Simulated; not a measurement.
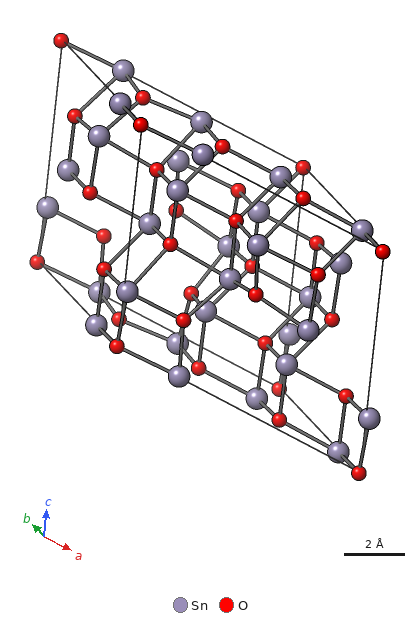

Fig. 1: The structure as given in the input (ball-and-stick view of the cell of the calculation, seen slightly off an axis).

## Single-point calculation of Sn15O16 (charge −3) (part 1 of 2)

The run: single-point calculation of Sn15O16 (defect cell, 31 atoms in the cell, total charge −3). Method and program: DFT, PBE, plane waves, PAW, spin-polarised.

The structure derives from a Materials Project entry.

**Input**
```yaml
crystal:
  lattice:
    - [-7.7365256589, 0.0, -5.0662403107]
    - [7.7365256589, 0.0, -5.0662403107]
    - [0.0, -7.7365256589, 5.0662403107]
  atoms:
    - { symbol: Sn, position: [0.5066113973, 0.0066113973, 0.7414616271] }
    - { symbol: Sn, position: [0.5066113973, 0.5151497702, 0.25] }
    - { symbol: Sn, position: [0.0151497702, 0.0066113973, 0.25] }
    - { symbol: Sn, position: [0.2552849361, 0.2552849361, 0.75] }
    - { symbol: Sn, position: [0.7552849361, 0.7552849361, 0.75] }
    - { symbol: Sn, position: [0.7558781908, 0.2558781908, 0.25] }
    - { symbol: Sn, position: [0.0151497702, 0.5151497702, 0.7585383729] }
    - { symbol: Sn, position: [0.7335505079, 0.487001408, -0.0034509001] }
    - { symbol: Sn, position: [0.987001408, 0.7404523081, 0.5034509001] }
    - { symbol: Sn, position: [0.987001408, 0.2335505079, -0.0034509001] }
    - { symbol: Sn, position: [0.4907752547, 0.7476107994, 0.0068355447] }
    - { symbol: Sn, position: [0.73393971, 0.9907752547, 0.4931644553] }
    - { symbol: Sn, position: [0.2404523081, 0.487001408, 0.5034509001] }
    - { symbol: Sn, position: [0.2476107994, 0.9907752547, 0.0068355447] }
    - { symbol: Sn, position: [0.4907752547, 0.23393971, 0.4931644553] }
    - { symbol: O, position: [0.7470564552, 0.4979227992, 0.25] }
    - { symbol: O, position: [-0.0068237316, 0.7479678956, 0.7482634056] }
    - { symbol: O, position: [-0.0020772008, 0.2470564552, 0.25] }
    - { symbol: O, position: [0.5251136777, 0.7533009453, 0.25], spin: 0.75 }
    - { symbol: O, position: [0.74970449, -0.0050871373, 0.7517365944] }
    - { symbol: O, position: [0.2479678956, 0.4931762684, 0.7482634056] }
    - { symbol: O, position: [0.2533009453, 0.0251136777, 0.25], spin: 0.75 }
    - { symbol: O, position: [0.4949128627, 0.24970449, 0.7517365944] }
    - { symbol: O, position: [0.74970449, 0.7479678956, 0.5047916272] }
    - { symbol: O, position: [0.9931762684, 0.9949128628, 0.9952083728] }
    - { symbol: O, position: [-0.0020772008, 0.4979227992, 0.5008663441] }
    - { symbol: O, position: [0.5251136777, 0.0251136777, 0.5218127324], spin: 0.75 }
    - { symbol: O, position: [0.7470564552, 0.2470564552, 0.999133656] }
    - { symbol: O, position: [0.2533009453, 0.7533009453, 0.9781872676], spin: 0.75 }
    - { symbol: O, position: [0.2479678956, 0.24970449, 0.5047916272] }
    - { symbol: O, position: [0.4949128627, 0.4931762684, 0.9952083728] }
  host:
    lattice:
      - [3.8682628294, 0.0, 0.0]
      - [0.0, 3.8682628294, 0.0]
      - [0.0, 0.0, 5.0662403107]
    atoms:
      - { symbol: Sn, position: [0.0, 0.5, 0.2287756745] }
      - { symbol: Sn, position: [0.5, 0.0, 0.7712243255] }
      - { symbol: O, position: [0.5, 0.5, 0.0] }
      - { symbol: O, position: [0.0, 0.0, 0.0] }
total_charge: -3
basis:
  ecutwfc: "350 eV"
  xc_grid: 2
kpoints:
  mp_grid: { grid: [1, 1, 1], shift: [0.0, 0.0, 0.0] }
hamiltonian:
  xc: pbe
scf:
  occupations: { method: gaussian, width: 0.02 }
output:
  forces: true
  eigenvalues: true
magnetization:
  spin_polarized: true
```

Run as:
```bash
dft run input.yaml --threads 4 --pin off --max-ram 10240MiB --backend cpu --events-out ev --progress --plain --runs-dir out
```

**The program's output**
```
Warning: basis.ecutwfc = 350 eV is below the records' recommended 420 eV, and the density's cutoff is lower with it unless basis.ecutrho_ratio is high enough to keep the records' density cutoff: compare with a run at a higher cutoff
Engine: dft, x86_64-unknown-linux-gnu
Pseudopotentials: kind: paw
Pseudopotential: Sn, paw, valence charge 14, recommended cutoff 420 eV (normal), Sn.paw
Pseudopotential: O, paw, valence charge 6, recommended cutoff 420 eV (normal), O.paw
Functional definition: PBE
  parameter kappa = 0.804
  parameter beta = 0.06672455060314922
  exchange = pbe_x(kappa = kappa, mu = beta*pi^2/3)
  correlation = pbe_c(beta = beta)
Crystal: 31 atoms, lattice volume = 606.468 Å³
Basis set: ecut = 350 eV, 9019 PW (Γ), exchange–correlation on 120×120×120 points (8 copies of the dense FFT grid, shifted against one another)
Bands: 188, of which v1, the nominal top of the filled ones, is band 155 counted from 1 (154 counted from 0)
Symmetry: 8 space group operations
Space group: I4mm (ITA 107), of the structure as read, at distance tolerance 8.5e-5 Å
Magnetic group: BNS 107.227 (UNI 887), of the structure as read, at distance tolerance 8.5e-5 Å
k-points: 1
Non-local potential: Sn, projectors of the file, l = 0: 2, l = 1: 2, l = 2: 2, l = 3: 2
Non-local potential: O, projectors of the file, l = 0: 2, l = 1: 2, l = 2: 1
PAW form: soft (Blöchl's): semilocal exchange-correlation on the pseudo side does not see the compensation charge
PAW one-centre angular grid: Sn, 590 points (default); XC on 64 Gauss nodes
PAW one-centre angular grid: O, 110 points (default); XC on 64 Gauss nodes
Initial density: superposition of atomic densities (chi_scale 0.1, normalization cell, long waves kept (reshape's long-wave potential 0.24 eV rms))
Starting moments: Σ|m| = 3 μB on 4 of 31 sites
Initial wavefunctions: pseudopotential atomic-orbital guess
Functional: x = pbe(κ = 0.804, μ = 0.2195149727645171), c = pbe(β = 0.06672455060314922)
SCF iter   1: F=—  HF=-99418.103682 eV  |F-HF|=—  |Δ(HF+E_count)|=         —  Δρ=3.19e-2 (↑3.19e-2 ↓2.73e-2)  dr2=2.21e1  dr2_m=1.17e0  M=1.667 μB ∫|m|=1.997 μB  β_m=0.30  ethr=3.10e-3  ⟨swp⟩=5.0  Hψ=1282  notcnv=0  defer=26
preconditioner: auto → Kerker (q_TF=auto, 2.438 Å⁻¹)  [metal: Δε(μ)=0.007 eV  Ē_g=17.741 eV  σ=0.020 eV  W_gap=0.18  n_scr=142 (ndim 8)  ℏωp=26.5 eV  f_vac=0.038  D(μ)=102.92/eV (n_scr^D=1720)]
spin=Collinear: Kerker preconditioning applied to the charge; magnetization (m = ρ↑ − ρ↓) channel mixes plain (no charge-response kernel on spin).
SCF iter   2: F=—  HF=-99416.124405 eV  |F-HF|=—  |Δ(HF+E_count)|=    1.98e0  Δρ=2.07e-2 (↑2.07e-2 ↓1.86e-2)  dr2=1.07e1  dr2_m=7.32e-1  M=1.000 μB ∫|m|=1.367 μB  β_m=0.30  ethr=3.10e-3  ⟨swp⟩=2.0  Hψ=442  notcnv=0  defer=56
SCF iter   3: F=—  HF=-99414.625225 eV  |F-HF|=—  |Δ(HF+E_count)|=    1.50e0  Δρ=1.20e-2 (↑1.07e-2 ↓1.20e-2)  dr2=2.71e0  dr2_m=4.31e-1  M=1.000 μB ∫|m|=1.279 μB  β_m=0.30  ethr=3.10e-3  ⟨swp⟩=3.0  Hψ=639  notcnv=0  defer=56
SCF iter   4: F=—  HF=-99414.125327 eV  |F-HF|=—  |Δ(HF+E_count)|=   5.00e-1  Δρ=8.06e-3 (↑7.34e-3 ↓8.06e-3)  dr2=5.15e-1  dr2_m=2.52e-1  M=1.000 μB ∫|m|=1.221 μB  β_m=0.30  ethr=8.78e-4  ⟨swp⟩=3.0  Hψ=654  notcnv=0  defer=54
SCF iter   5: F=—  HF=-99414.112327 eV  |F-HF|=—  |Δ(HF+E_count)|=   1.30e-2  Δρ=5.85e-3 (↑5.85e-3 ↓5.44e-3)  dr2=1.78e-1  dr2_m=1.49e-1  M=1.000 μB ∫|m|=1.179 μB  β_m=0.30  ethr=1.67e-4  ⟨swp⟩=2.0  Hψ=610  notcnv=0  defer=54
SCF iter   6: F=—  HF=-99414.153934 eV  |F-HF|=—  |Δ(HF+E_count)|=   4.16e-2  Δρ=4.29e-3 (↑4.29e-3 ↓4.06e-3)  dr2=3.32e-2  dr2_m=8.88e-2  M=1.000 μB ∫|m|=1.147 μB  β_m=0.30  ethr=5.77e-5  ⟨swp⟩=2.0  Hψ=540  notcnv=0  defer=54
SCF iter   7: F=—  HF=-99414.174669 eV  |F-HF|=—  |Δ(HF+E_count)|=   2.07e-2  Δρ=3.28e-3 (↑3.00e-3 ↓3.28e-3)  dr2=7.81e-3  dr2_m=5.32e-2  M=1.000 μB ∫|m|=1.123 μB  β_m=0.30  ethr=1.07e-5  ⟨swp⟩=2.0  Hψ=642  notcnv=0  defer=54
SCF iter   8: F=—  HF=-99414.190802 eV  |F-HF|=—  |Δ(HF+E_count)|=   1.61e-2  Δρ=2.46e-3 (↑2.38e-3 ↓2.46e-3)  dr2=3.10e-3  dr2_m=3.20e-2  M=1.000 μB ∫|m|=1.105 μB  β_m=0.30  ethr=2.53e-6  ⟨swp⟩=2.5  Hψ=633  notcnv=0  defer=54
Mixer restart at iter 8: flushing history
spin-set hold released at iteration 8 (site moments contracting): the magnetisation degrees of freedom join the quasi-Newton model from the next iteration; the mixer history was flushed
SCF iter   9: F=—  HF=-99414.196811 eV  |F-HF|=—  |Δ(HF+E_count)|=   6.01e-3  Δρ=1.89e-3 (↑1.87e-3 ↓1.89e-3)  dr2=2.48e-3  dr2_m=1.93e-2  M=1.000 μB ∫|m|=1.092 μB  β_m=0.65  ethr=1.00e-6  ⟨swp⟩=2.0  Hψ=453  notcnv=0  defer=54
SCF iter  10: F=—  HF=-99414.207056 eV  |F-HF|=—  |Δ(HF+E_count)|=   1.02e-2  Δρ=1.81e-4 (↑1.22e-4 ↓1.81e-4)  dr2=8.03e-4  dr2_m=9.65e-5  M=1.000 μB ∫|m|=1.061 μB  β_m=0.73  ethr=8.04e-7  ⟨swp⟩=3.0  Hψ=658  notcnv=0  defer=54
SCF iter  11: F=—  HF=-99414.207293 eV  |F-HF|=—  |Δ(HF+E_count)|=   2.37e-4  Δρ=7.51e-5 (↑7.51e-5 ↓6.74e-5)  dr2=5.40e-4  dr2_m=2.96e-6  M=1.000 μB ∫|m|=1.063 μB  β_m=0.87  ethr=2.60e-7  ⟨swp⟩=2.0  Hψ=550  notcnv=0  defer=54
SCF iter  12: F=—  HF=-99414.207396 eV  |F-HF|=—  |Δ(HF+E_count)|=   1.03e-4  Δρ=6.74e-5 (↑6.74e-5 ↓5.43e-5)  dr2=2.79e-4  dr2_m=5.65e-7  M=1.000 μB ∫|m|=1.063 μB  β_m=0.91  ethr=1.75e-7  ⟨swp⟩=2.0  Hψ=438  notcnv=0  defer=54
SCF iter  13: F=—  HF=-99414.207460 eV  |F-HF|=—  |Δ(HF+E_count)|=   6.41e-5  Δρ=3.90e-5 (↑2.20e-5 ↓3.90e-5)  dr2=6.10e-5  dr2_m=2.54e-6  M=1.000 μB ∫|m|=1.063 μB  β_m=0.95  ethr=9.05e-8  ⟨swp⟩=2.0  Hψ=455  notcnv=0  defer=54
SCF iter  14: F=—  HF=-99414.207939 eV  |F-HF|=—  |Δ(HF+E_count)|=   4.79e-4  Δρ=2.21e-5 (↑2.21e-5 ↓2.09e-5)  dr2=1.40e-5  dr2_m=1.63e-8  M=1.000 μB ∫|m|=1.062 μB  β_m=0.84  ethr=1.97e-8  ⟨swp⟩=2.0  Hψ=450  notcnv=0  defer=54
SCF iter  15: F=—  HF=-99414.207939 eV  |F-HF|=—  |Δ(HF+E_count)|=   5.38e-8  Δρ=8.73e-6 (↑8.18e-6 ↓8.73e-6)  dr2=3.75e-6  dr2_m=2.24e-8  M=1.000 μB ∫|m|=1.062 μB  β_m=0.92  ethr=4.54e-9  ⟨swp⟩=2.0  Hψ=466  notcnv=0  defer=54
SCF iter  16: F=—  HF=-99414.207941 eV  |F-HF|=—  |Δ(HF+E_count)|=   2.18e-6  Δρ=3.29e-6 (↑3.29e-6 ↓3.16e-6)  dr2=9.71e-7  dr2_m=1.54e-9  M=1.000 μB ∫|m|=1.063 μB  β_m=0.96  ethr=1.21e-9  ⟨swp⟩=2.0  Hψ=450  notcnv=0  defer=54
SCF iter  17: F=—  HF=-99414.207942 eV  |F-HF|=—  |Δ(HF+E_count)|=   4.90e-7  Δρ=1.61e-6 (↑1.60e-6 ↓1.61e-6)  dr2=1.38e-7  dr2_m=5.57e-10  M=1.000 μB ∫|m|=1.063 μB  β_m=0.97  ethr=3.14e-10  ⟨swp⟩=2.0  Hψ=448  notcnv=0  defer=54
SCF iter  18: F=-99414.207942 eV  HF=-99414.207942 eV  |F-HF|=3.93e-8  |Δ(HF+E_count)|=   1.46e-8  Δρ=1.38e-6 (↑1.38e-6 ↓1.31e-6)  dr2=6.32e-8  dr2_m=1.12e-10  M=1.000 μB ∫|m|=1.063 μB  ethr=3.24e-11  ⟨swp⟩=12.0  Hψ=1767  notcnv=0
SCF 1 converged in 18 iterations: F = -99414.207942 eV  dr2 = 6.32e-8
  greatest PAW one-centre occupation: 0.994 electrons in one spin orbital (limit 2), on the Sn atom at site 3 (counted from 0), in its partial waves of l = 2
```

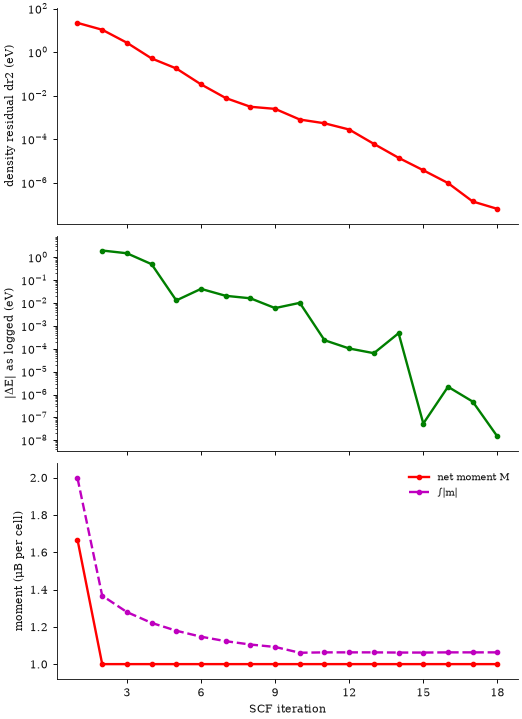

Fig. 2: Convergence of the self-consistent field: density residual dr2, size of the energy change and magnetic moment against the SCF iteration. The residual falls at every step. The net moment goes from 1.7 to 1.0 μB per cell.

```
SCF converged after 18 iterations
Magnetization: 1.0000 μB (155.0000 up, 154.0000 down)
Absolute magnetization: 1.0724 μB (∫|ρ↑−ρ↓|, with the PAW one-centre terms)
Spin contamination: 0.0012 ħ² per cell (⟨S²⟩ above its minimum at these occupations)
```

Cost: the run behind this (31 atoms in its input) took 11 s of wall time on 4 threads of Intel Xeon at 2.5 GHz (Skylake/Cascade Lake), with a peak memory of 0.87 GiB. The machine was shared with other jobs. The program was a development build.
